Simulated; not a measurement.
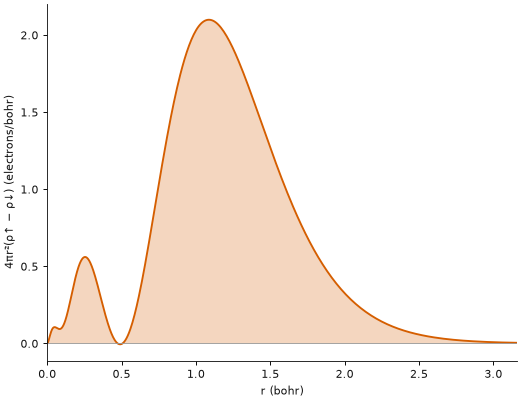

System: the argon ion Ar⁶⁺, configuration [Ne] 3s1 3p1 (high spin). The calculation used the in-house radial solver at this level: scalar-relativistic Kohn-Sham, PBEsol, spin-polarised, spherical densities, finite nucleus.

The plot shows the radial spin density.

Describe it and give its main numbers.

Answer. The curve integrates to 2 unpaired electrons, held by 3s (+1) and 3p (+1). Its largest value, 2.10 electrons/bohr, lies near r = 1.1 bohr. Regions of the opposite sign are negligible.

Cost: the run behind this took 0.11 s on one thread (processor not recorded).
